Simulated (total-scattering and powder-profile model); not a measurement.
# Ripples and resolution in the pair distribution function of CoNi₂Se₄

CoNi₂Se₄ in the monoclinic space group C2/m, with a = 11.832 Å, b = 3.635 Å, c = 6.165 Å and β = 119.1° (computed by DFT). G(r) was computed from the structure for neutrons, with the data cut at Q = 12, 25 and 35 Å⁻¹.

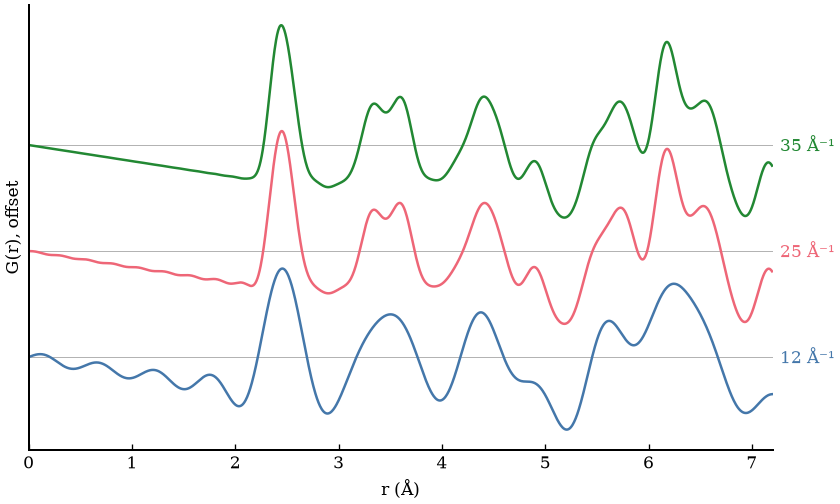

Two distances can be told apart only if they differ by about π/Q_max, which is 0.26 Å at 12 Å⁻¹ and 0.09 Å at 35 Å⁻¹. Thermal motion sets another limit: the pairs at the first distance alone give a peak about 0.19 Å wide, however far the data go. The cut also leaves ripples around every peak, with a period of about 2π/Q_max, 0.52 Å in the lowest curve. They are no distances, though they look like small peaks. The structure is taken as given: this run doesn't tell whether it is the form that the compound takes at room conditions.
